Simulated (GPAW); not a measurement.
## BaF2 (Fm-3m): ε∞ against the local-field cutoff

The size of the dielectric matrix of BaF2 (Fm-3m) is raised step by step, on the same bands.

The structure is cubic, space group Fm-3m (No. 225). The conventional cell has a = 6.200 Å, b = 6.200 Å, c = 6.200 Å, α = 90.00°, β = 90.00°, γ = 90.00°. Ba on site a is surrounded by 8 F at 2.68 Å. F on site c has 4 Ba at 2.68 Å as nearest neighbours.

Method: GPAW 26.7.0, PBE, RPA, k-mesh 10×10×10, Lorentzian half width 0.15 eV.

Launch of the response step: `OMP_NUM_THREADS=1 python df.py`. The series took 4.6 min in all, its band step included, on 1 thread of Arm Neoverse V1, on a shared host.

| cutoff (eV) | time of the step (s) | ε∞ |
| --- | --- | --- |
| 20 | 20 | 2.3323 |
| 40 | 20 | 2.2667 |
| 60 | 21 | 2.2592 |
| 100 | 26 | 2.2514 |
| 150 | 43 | ? |

The number of plane waves grows as cutoff^(3/2); a common extrapolation takes the result as linear in its inverse.

Working, on the rows shown:

| x = cutoff^(−3/2) (eV^−3/2) | y = ε∞ |
| --- | --- |
| 0.0111803 | 2.3323 |
| 0.00395285 | 2.2667 |
| 0.00215166 | 2.2592 |
| 0.001 | 2.2514 |

Means: x̄ = 0.0045712, ȳ = 2.2774. Σ(x − x̄)(y − ȳ) = 0.0005063, Σ(x − x̄)² = 6.267e-05. Slope = 0.0005063 / 6.267e-05 = 8.079; intercept = ȳ − slope · x̄ = 2.2405. The line misses the rows shown by at most 0.0057.

**Question.** What does the fit predict for the withheld row, and how well does it do?

**Answer.** At x = 0.00054433 the line gives y = 2.2449. The run gave 2.2470, so the extrapolation is off by 0.0021, 3 % of the range in the table.

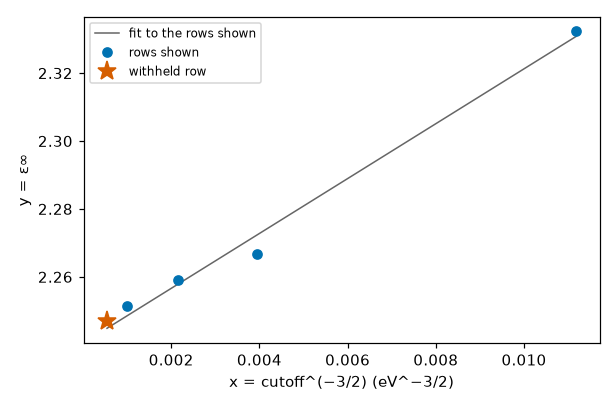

Refitted with all rows, the slope is 7.989 and the intercept 2.2412. The line reaches 2.241 at infinite cutoff, 0.3 % from the last run, while the last two runs differ by 0.20 %. ε∞ moves in steps as shells of reciprocal vectors enter, so the limit is good only to about the larger of these. Excitons are left out; PBE gaps are as a rule too small. The values come from a sum over the points of one k-mesh and carry its error, which grows as the direct gap shrinks. This version of GPAW has incomplete matrix elements in the optical limit, which can lower ε − 1 by up to a tenth where first-row anions or d states rule. Spin-orbit coupling is left out.
